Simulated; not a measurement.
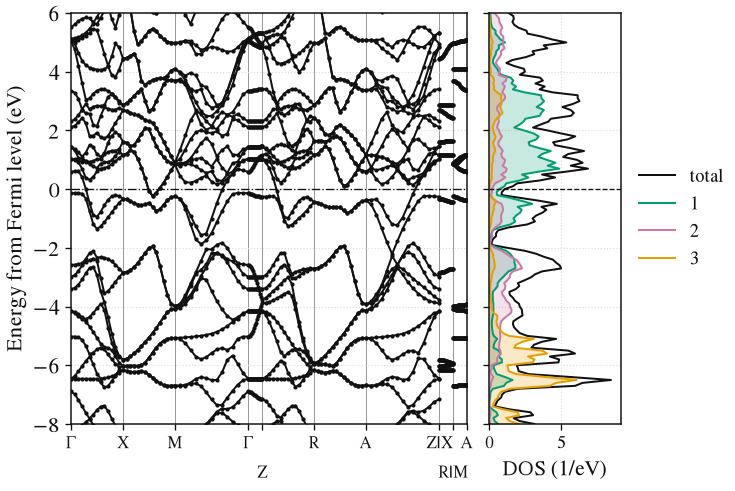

Band structure and density of states. Energies are counted from the Fermi level. The partial curves are projected on Löwdin-orthogonalised atomic shells.

Structure: TaBiO, space group P4/nmm (No. 129), 6 atoms in the cell.

Method: DFT PBE, scalar-relativistic, plane waves, PAW, no spin polarisation, 12×12×4 k mesh, 420 eV cutoff, Gaussian smearing of 0.1 eV.

Question: Assign each number in the legend. The candidates: Bi 6p, O 2p, Ta 5d.

Answer: 1 is Ta 5d; 2 is Bi 6p; 3 is O 2p.

Question: Metal, semiconductor or insulator?

Answer: A metal: 3 bands cross the Fermi level along this path.

The structure is an invented one, so it need not be a known or stable phase. Spin-orbit coupling is left out, which matters for Bi and Ta.

Timing: the PBE single point behind this (6 atoms in its input) took 1.9 min of wall time on one thread of Arm Neoverse V1, with a peak memory of 0.69 GiB. The host was shared, so the time is rough. The program was a development build.
